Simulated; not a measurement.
# Run report: HfO2, single-point calculation

The run: single-point calculation of HfO2 (6 atoms in the cell). Method and program: DFT, PBE, plane waves, PAW, no spin polarisation.

The structure derives from a Materials Project entry.

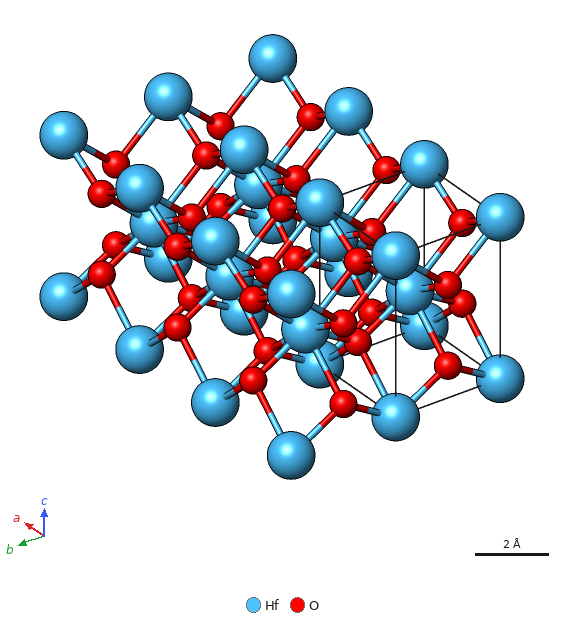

Fig. 1: The input geometry (ball-and-stick view of the cell of the calculation, repeated 3 × 2 × 1, seen at an oblique angle).

Input
```yaml
crystal:
  lattice:
    - [3.5804709376, 0.0, 0.0]
    - [0.0, 3.5804709376, 0.0]
    - [0.0, 0.0, 5.1913086883]
  atoms:
    - { symbol: Hf, position: [0.5, 0.5, 0.5] }
    - { symbol: Hf, position: [0.0, 0.0, 0.0] }
    - { symbol: O, position: [0.0, 0.5, 0.6992917068] }
    - { symbol: O, position: [0.5, 0.0, 0.8007082932] }
    - { symbol: O, position: [0.5, 0.0, 0.3007082932] }
    - { symbol: O, position: [0.0, 0.5, 0.1992917068] }
basis:
  ecutwfc: 420
kpoints:
  mp_grid: { grid: [6, 6, 6] }
hamiltonian:
  xc: pbe
scf:
  occupations: { method: fixed }
  n_extra_bands: 8
  algorithm: density_mixing
output:
  forces: true
  eigenvalues: true
  stress: true
```

Run on 1 thread of AMD EPYC (Zen 3), 64 GiB of memory available, shared host.

Run as:
```bash
dft run input.yaml --threads 1 --pin off --max-ram 3072MiB --backend cpu --events-out ev --progress --plain --runs-dir out
```

The program's output
```
scf.n_extra_bands = 8 over 38 filled bands (N_el = 76.0): the run solves 46 bands
Engine: dft, x86_64-unknown-linux-gnu
Pseudopotentials: kind: paw
Pseudopotential: Hf, paw, valence charge 26, recommended cutoff 420 eV (normal), Hf.paw
Pseudopotential: O, paw, valence charge 6, recommended cutoff 420 eV (normal), O.paw
Functional definition: PBE
  parameter kappa = 0.804
  parameter beta = 0.06672455060314922
  exchange = pbe_x(kappa = kappa, mu = beta*pi^2/3)
  correlation = pbe_c(beta = beta)
Crystal: 6 atoms, lattice volume = 66.551 Å³
Basis set: ecut = 420 eV, 1277 PW (Γ), exchange–correlation on 48×48×72 points (8 copies of the dense FFT grid, shifted against one another)
Bands: 46, of which v1, the nominal top of the filled ones, is band 38 counted from 1 (37 counted from 0)
Symmetry: 16 space group operations
Space group: P42/nmc (ITA 137), of the structure as read, at distance tolerance 4.1e-5 Å
k-points: 40 of 216
Non-local potential: Hf, projectors of the file, l = 0: 3, l = 1: 2, l = 2: 2, l = 3: 3
Non-local potential: O, projectors of the file, l = 0: 2, l = 1: 2, l = 2: 1
PAW form: soft (Blöchl's): semilocal exchange-correlation on the pseudo side does not see the compensation charge
PAW one-centre angular grid: Hf, 590 points (default); XC on 64 Gauss nodes
PAW one-centre angular grid: O, 110 points (default); XC on 64 Gauss nodes
Initial density: superposition of atomic densities (neutral atoms: chi_scale 0, normalization atom), corrected by the library's trained network
Initial wavefunctions: pseudopotential atomic-orbital guess
Functional: x = pbe(κ = 0.804, μ = 0.2195149727645171), c = pbe(β = 0.06672455060314922)
SCF iter   1: F=—  HF=-33723.010856 eV  |F-HF|=—  |Δ(HF+E_count)|=         —  Δρ=3.26e-3  dr2=1.79e-3  ethr=1.77e-3  ⟨swp⟩=4.0  Hψ=5127  notcnv=0  defer=165
preconditioner: auto → Resta (q_TF=auto, 2.789 Å⁻¹)  ε∞=5.5  [insulator: Δε(μ)=4.660 eV  Ē_g=18.271 eV  n_scr=28 (ndim 8)  ℏωp=38.6 eV  f_vac=0.058  ε∞_Penn≈5.5]
SCF iter   2: F=—  HF=-33723.011885 eV  |F-HF|=—  |Δ(HF+E_count)|=   1.03e-3  Δρ=1.75e-3  dr2=6.44e-4  ethr=2.35e-6  ⟨swp⟩=2.3  Hψ=3691  notcnv=0  defer=240
SCF iter   3: F=—  HF=-33723.012341 eV  |F-HF|=—  |Δ(HF+E_count)|=   4.56e-4  Δρ=5.03e-4  dr2=1.37e-4  ethr=8.47e-7  ⟨swp⟩=2.0  Hψ=2985  notcnv=0  defer=240
SCF iter   4: F=—  HF=-33723.012308 eV  |F-HF|=—  |Δ(HF+E_count)|=   3.31e-5  Δρ=1.58e-4  dr2=1.60e-5  ethr=1.80e-7  ⟨swp⟩=2.0  Hψ=2884  notcnv=0  defer=147
SCF iter   5: F=—  HF=-33723.012213 eV  |F-HF|=—  |Δ(HF+E_count)|=   9.46e-5  Δρ=7.83e-5  dr2=4.36e-6  ethr=2.10e-8  ⟨swp⟩=2.0  Hψ=2702  notcnv=0  defer=147
SCF iter   6: F=—  HF=-33723.012216 eV  |F-HF|=—  |Δ(HF+E_count)|=   3.04e-6  Δρ=2.78e-5  dr2=6.77e-7  ethr=5.74e-9  ⟨swp⟩=2.0  Hψ=2761  notcnv=0  defer=147
SCF iter   7: F=-33723.012217 eV  HF=-33723.012217 eV  |F-HF|=1.06e-7  |Δ(HF+E_count)|=   6.09e-7  Δρ=1.48e-5  dr2=9.14e-8  ethr=1.32e-10  ⟨swp⟩=9.9  Hψ=9665  notcnv=0
SCF 1 converged in 7 iterations: F = -33723.012217 eV  dr2 = 9.14e-8
  greatest PAW one-centre occupation: 0.999 electrons in one spin orbital (limit 2), on the Hf atom at site 1 (counted from 0), in its partial waves of l = 0
```

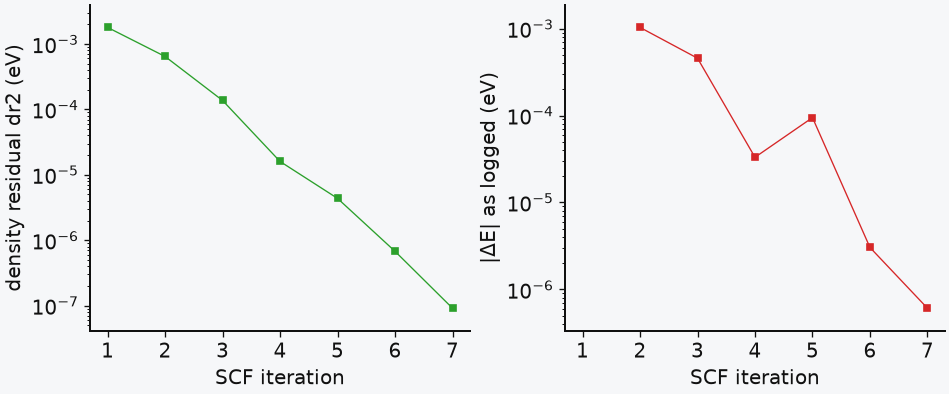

Fig. 2: Convergence of the self-consistent field: density residual dr2 and size of the energy change against the SCF iteration. The residual falls at every step.

```
SCF converged after 7 iterations
Free energy (F): -33723.012217 eV
Harris-Foulkes:  -33723.012217 eV  (|F-HF|=1.06e-7)
Internal energy: -33723.012217 eV  (E = F + TS)
E sigma→0 (E₀):  -33723.012217 eV
Fermi energy:    14.909945 eV
--- Per-component energies (eV) ---
  E_band       = 73.451270
  E_kinetic    = 1545.665414
  E_local      = -11669.508604  (includes V_loc(G=0)·N_el)
  E_nonlocal   = -2293.876568
  E_hartree    = 5346.888223
  E_xc         = -896.120103
  E_vxc        = -910.384618  (∫ρ·V_xc dr)
  E_paw        = -14486.624690  (= ΣΔE_a)
  E_vpaw       = 2707.791431  (= ΣTr[D̂ρ^β])
  E_aug_tail   = 0.010057  (compensation charges beyond the density's cutoff)
  E_ewald      = -11269.445945
  E_smearing   = -0.000000  (= −TS)
  E_closure    = 0.000000  (closes the sum)
  Σ components = -33723.012217   (vs F -33723.012217, Δ=0.00e0)
--- Forces (eV/Å), atoms counted from 1 ---
  atom   1  Hf     0.00000000     0.00000000     0.00000000
  atom   2  Hf     0.00000000     0.00000000    -0.00000000
  atom   3  O      0.00000000     0.00000000    -0.00029015
  atom   4  O      0.00000000     0.00000000     0.00029015
  atom   5  O      0.00000000     0.00000000     0.00029015
  atom   6  O      0.00000000     0.00000000    -0.00029015
  max |Σ_I F_I| component: 1.39e-17 eV/Å
--- Stress (GPa, compression-positive) ---
        5.001346       0.000000       0.000000
        0.000000       5.001346       0.000000
        0.000000       0.000000       4.984053
  P = ⅓ Tr σ = 4.9956 GPa (49.956 kbar)
--- Band table (eV; the first three rows and the last of 40) ---
  k-point 0: bands = ["-45.3449", "-45.3292", "-14.3830", "-14.0270", "-14.0270", "-13.9697", "-13.9200", "-13.9200", "-3.1177", "-1.5281", "-1.2129", "-0.7036", "4.7768", "4.7768", "4.7813", "4.7897", "4.7897", "4.8090", "4.8107", "4.8183", "4.8183", "4.8336", "4.8361", "4.8361", "4.8435", "5.0016", "9.5961", "10.2047", "10.3876", "10.3876", "12.2766", "12.2766", "13.6190", "13.6190", "14.3139", "14.7873", "14.8422", "14.8422", "19.5820", "19.6110", "20.7555", "21.0402", "21.2906", "22.3693", "23.8594", "23.8594"]
  k-point 1: bands = ["-45.3439", "-45.3302", "-14.3575", "-14.0199", "-14.0199", "-13.9998", "-13.9272", "-13.9272", "-3.0059", "-1.4756", "-1.3700", "-0.7538", "4.7779", "4.7779", "4.7813", "4.7906", "4.7906", "4.8106", "4.8175", "4.8175", "4.8204", "4.8319", "4.8338", "4.8347", "4.8347", "4.9826", "9.8483", "10.4601", "10.4601", "10.4696", "12.0180", "12.0180", "13.8297", "13.8297", "13.8607", "14.3735", "14.8592", "14.8592", "19.6911", "19.7269", "20.7520", "20.9237", "21.6628", "22.7947", "23.9013", "23.9013"]
  k-point 2: bands = ["-45.3410", "-45.3331", "-14.2864", "-14.0802", "-14.0005", "-14.0005", "-13.9468", "-13.9468", "-2.6933", "-1.7614", "-1.3287", "-0.9062", "4.7806", "4.7806", "4.7850", "4.7920", "4.7920", "4.8136", "4.8150", "4.8163", "4.8163", "4.8274", "4.8312", "4.8312", "4.8468", "4.9372", "10.5579", "10.6697", "10.6697", "11.1991", "11.5431", "11.5431", "12.8009", "13.3915", "14.1447", "14.1447", "14.8932", "14.8932", "19.9190", "20.1006", "20.6248", "20.7320", "22.4731", "23.7354", "24.0479", "24.0479"]
  k-point 39: bands = ["-45.3269", "-45.3269", "-14.2451", "-14.2451", "-14.2451", "-14.2451", "-14.0709", "-14.0709", "-1.1982", "-1.1982", "-1.1982", "-1.1982", "4.7729", "4.7729", "4.7838", "4.7838", "4.7946", "4.7946", "4.7946", "4.7946", "4.7983", "4.7983", "4.8428", "4.8428", "4.8428", "4.8428", "10.4617", "10.4617", "10.4792", "10.4792", "13.0213", "13.0213", "13.0213", "13.0213", "13.5323", "13.5323", "14.9083", "14.9083", "20.8229", "20.8229", "21.0937", "21.0937", "22.2544", "22.2544", "22.2544", "22.2544"]
```

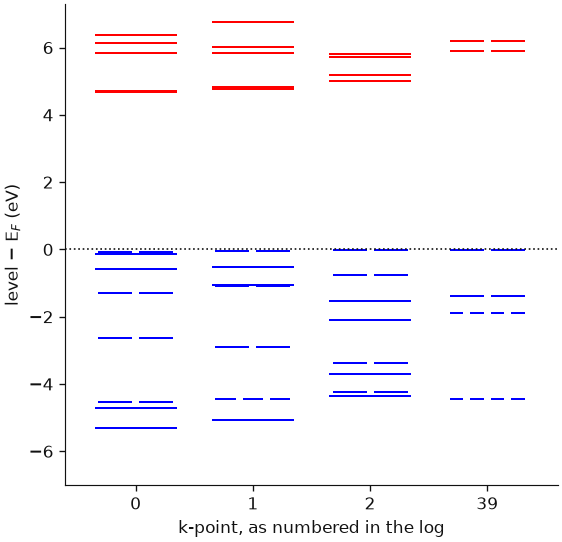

Fig. 3: Kohn–Sham levels near the Fermi level (dotted) at the few k-points that the log prints; levels within 0.02 eV of each other stand side by side. Among these points the highest filled and lowest empty levels are 4.67 eV apart, which is the gap on the mesh.

Summary

| quantity | value |
| --- | --- |
| outcome | converged |
| space group (tolerance 0.01 Å) | P4₂/nmc (137) |
| electrons treated | 76 |
| free energy | −33723.0122 eV |
| Fermi energy | 14.910 eV |
| gap on the k-point mesh | 4.67 eV |
| pressure | 5.00 GPa |
| largest force (length of the vector) | under 0.001 eV/Å |
| wall time | 9.6 s |
| peak memory | 0.43 GiB |

Settings chosen away from the usual ones: scf.n_extra_bands set to 8; scf.algorithm set to density_mixing. Spin–orbit coupling is left out, which matters for Hf.
